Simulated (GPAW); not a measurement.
# X-ray absorption near the F K edge of ScF₃ beside the emission into the same level

ScF₃ (space group Pm3̄m, No. 221), with a = 4.012 Å. Nearest to the absorbing atom are two Sc at 2.01 Å. The F K edge was computed with LDA in GPAW, from dipole transitions into the empty bands. The core level stays filled, so the final states are those of the ground state. Each line is drawn as a Gaussian of 0.9 eV full width that widens to 3.5 eV at 25 eV.

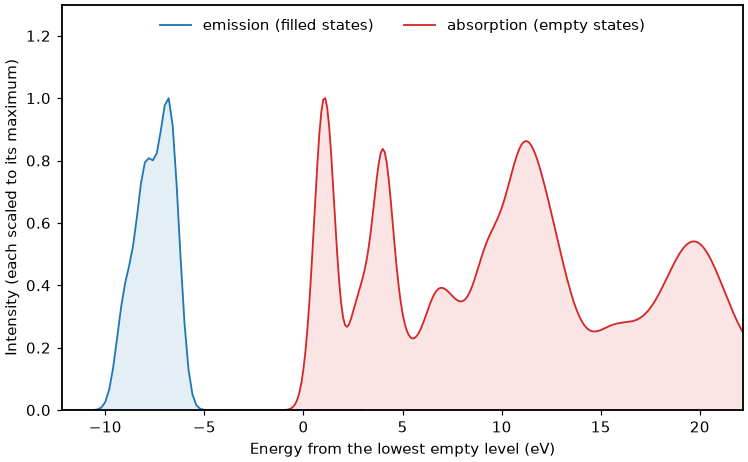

The emission is strongest 6.9 eV below the lowest empty level, the absorption 1.1 eV above it. Between them lies the band gap, 6.2 eV on the mesh used (too small, as usual with LDA). Both parts show the p character at the F atom: emission that of the filled bands, absorption that of the empty ones. Such bands belong to the neighbours as well. The missing core hole would change the absorption, in the first few eV most of all.

Wall times of the underlying runs (GPAW, LDA, ScF3, 4 atoms, k-mesh 6×6×6, cutoff 500 eV), all on 4 MPI ranks of Arm Neoverse V1, shared host:

| run | spectrum's k-mesh | empty bands | wall time |
| --- | --- | --- | --- |
| SCF | – | – | 11 s |
| core-level spectrum | 6×6×6 | 47 | 28 s |
